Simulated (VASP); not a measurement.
# ZrS₂: infrared lines

ZrS₂ (space group P3̄m1, No. 164), with a = 3.595 Å and c = 5.648 Å. Zone-centre modes computed with LDA in VASP, at the computed lattice constants. Each line is drawn with a width of 8 cm⁻¹, chosen for the plot; the lines are those of transverse modes, and the longitudinal ones of polar modes lie higher.

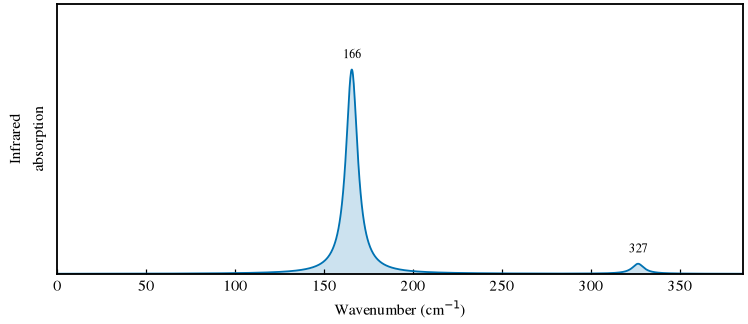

The primitive cell has three atoms, so there are 6 optical modes at the zone centre; they fall on four frequencies. In the infrared spectrum the mode at 165.8 cm⁻¹ stands out.

| frequency (cm⁻¹) | modes | infrared (strongest = 100) |
| --- | --- | --- |
| 165.8 | 2 | 100 |
| 255.0 | 2 | 0 |
| 321.0 | 1 | 0 |
| 326.7 | 1 | 4.9 |

Run time: 15 min on 2 MPI ranks of AMD EPYC 9R45 (Zen 5), shared host (VASP, DFPT phonons and dielectric response, LDA, ZrS2, 3 atoms, k-mesh 10×10×6, cutoff 450 eV).
